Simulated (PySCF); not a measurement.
# H2Se (hydrogen selenide): RPA/SBKJC (core potential)

What is the vertical ionisation energy of H2Se (hydrogen selenide) at RPA/SBKJC (core potential)? Input form: a Python script.

The results are computed with PySCF 2.14.0.

**The experiment to reproduce.**

From NIST CCCBDB, for the gas: dipole moment 0.63 D.

How close the calculation comes is told at the end.

## Step 1: The system as given

H2Se: 3 atoms, total charge 0, spin state singlet. As SMILES, `[SeH2]`. Geometry: relaxed at PBE0-D4/def2-TZVP.

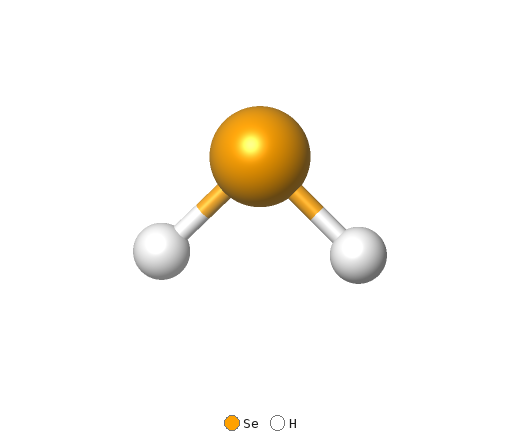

Viewed from a chosen angle; selenium orange, hydrogen white.

## Step 2: A single-point energy at RPA/SBKJC (core potential)

The input, run.py:

```python
from pyscf import gto, scf
from pyscf.gw.rpa import RPA

molecule = gto.M(
    atom='''
Se     1.059494    -0.519108     0.529482
H      0.085850     2.063354     0.271894
H     -1.145344    -1.544265    -0.801357
''',
    verbose=3,
    unit='bohr',
    ecp={'Se': 'sbkjc'},
    basis='sbkjc',
    max_memory=1860,
    charge=0,
)

calc0 = scf.RHF(molecule)
calc0.conv_tol = 1e-10
calc0.kernel()
if not calc0.converged:
    calc0 = calc0.newton().run(calc0.mo_coeff, calc0.mo_occ)

rpa = RPA(calc0)
rpa.kernel()
e_exx = calc0.e_tot
etot = e_exx + rpa.e_corr
print('Final energy', etot)
```

The run is started by

```bash
OMP_NUM_THREADS=1 python run.py
```

The program printed:

```text
converged SCF energy = -10.2658147264079

WARN: Even tempered Gaussians are generated as DF auxbasis for  Se H

E(RPA) = -10.3277742215478  E_corr = -0.0633359430977103  E_hf = -10.2644382784501
Final energy -10.329150669505632
```

It took 0.44 s on 1 thread of AMD EPYC 9R45 (Zen 5), shared host; peak memory 0.12 GiB.

## Step 3: The doublet cation

The input, mol.xyz:

```xyz
3
H2Se
Se     0.560660    -0.274700     0.280190
H      0.045430     1.091880     0.143880
H     -0.606090    -0.817190    -0.424060
```

The input, job.py:

```python
from pyscf import gto
from pyscf.gw.urpa import URPA

mol = gto.Mole()
mol.atom = 'mol.xyz'
mol.spin = 1
mol.charge = 1
mol.ecp = {'Se': 'sbkjc'}
mol.basis = 'sbkjc'
mol.verbose = 3
mol.max_memory = 1860
mol.build()

mf = mol.UHF()
mf.conv_tol = 1e-10
mf.kernel()
if not mf.converged:
    mf = mf.newton().run(mf.mo_coeff, mf.mo_occ)

rpa = URPA(mf)
rpa.kernel()
e_exx = mf.e_tot
e_tot = e_exx + rpa.e_corr
print('E = %.10f Eh' % e_tot)
```

The run is started by

```bash
OMP_NUM_THREADS=1 python job.py
```

The program printed:

```text
converged SCF energy = -9.9365316552184  <S^2> = 0.75932468  2S+1 = 2.009303

WARN: Even tempered Gaussians are generated as DF auxbasis for  Se H

E(URPA) = -9.99384016008115  E_corr = -0.0573738430159243  E_hf = -9.93646631706523
E = -9.9939054982 Eh
```

Wall time 0.56 s (1 thread of AMD EPYC 9R45 (Zen 5), shared host); peak memory 0.12 GiB.

## Step 4: Outcome

At RPA/SBKJC (core potential):

| quantity | value |
| --- | --- |
| singlet H2Se: total energy | -10.32915 Eh |
| singlet H2Se: dipole moment (Hartree–Fock density) | 1.70 D |
| singlet H2Se: HOMO energy (Hartree–Fock orbitals) | -9.82 eV |
| singlet H2Se: LUMO energy (Hartree–Fock orbitals) | 3.90 eV |
| singlet H2Se: HOMO–LUMO gap (Hartree–Fock orbitals) | 13.72 eV |
| singlet H2Se: RPA correlation energy | -63.3 mEh |
| doublet cation: total energy | -9.99391 Eh |
| doublet cation: HOMO energy (Hartree–Fock orbitals) (highest over α and β) | -20.45 eV |
| doublet cation: LUMO energy (Hartree–Fock orbitals) (lowest over α and β) | -8.22 eV |
| doublet cation: RPA correlation energy | -57.4 mEh |
| doublet cation: ⟨S²⟩ | 0.759 |
| vertical ionisation energy (to the doublet cation) | 9.122 eV |

**Reading.** The vertical ionisation energy comes to 9.12 eV (210 kcal/mol). Experiment gives 0.63 D for the dipole moment (NIST CCCBDB), so the computed value is 1.07 D (169 %) too high.
